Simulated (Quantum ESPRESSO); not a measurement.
# Vibrational modes of BaLiF₃

BaLiF₃ (space group Pm3̄m, No. 221); a = 3.892 Å. Drawn are two of the zone-centre modes. The arrows give direction and relative size of each atom's displacement. Modes computed with LDA in Quantum ESPRESSO (a plane-wave cutoff of 1252 eV and 8 × 8 × 8 k-points), at the computed lattice constants.

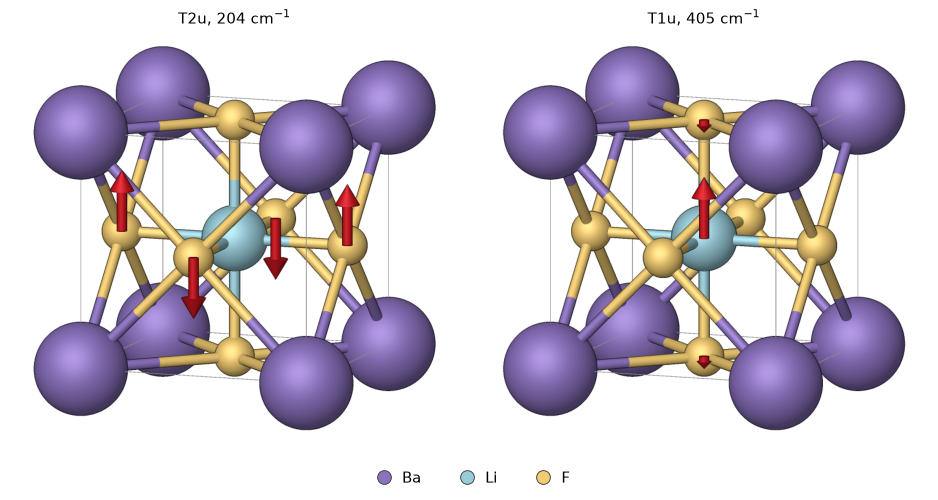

- The T2u mode at 204 cm⁻¹ is threefold, so the motion can also point elsewhere; in it only F atoms move. It absorbs no infrared light.
- The T1u mode at 405 cm⁻¹ is threefold, so the motion can also point elsewhere; in it the Ba atom stays at rest and the Li atom and the F atoms move. It absorbs infrared light.
- The electric field that a polar vibration sets up near the zone centre splits off a longitudinal mode at a higher frequency, which isn't drawn here.

The structure is taken as given: this run doesn't tell whether it is the form that the compound takes at room conditions.

Wall times in the study that this comes from, which may hold more runs than are used here (LDA, BaLiF3, 5 atoms, k-mesh 8×8×8, cutoff 92 Ry), on shared hosts:

| program | run | hardware | wall time |
| --- | --- | --- | --- |
| Quantum ESPRESSO's pw.x | SCF | 4 MPI ranks of Intel Xeon at 2.70GHz | 20 s |
| Quantum ESPRESSO's ph.x | phonons by linear response | 4 MPI ranks of Intel Xeon at 2.70GHz | 12 min |
| Quantum ESPRESSO's dynmat.x | zone-centre modes, IR and Raman | 1 thread of Intel Xeon at 2.70GHz | 0.71 s |

Each time is that of one step. Some steps read the files of earlier runs, which need not all be listed here.

[This study's Quantum ESPRESSO runs used version 7.5.]
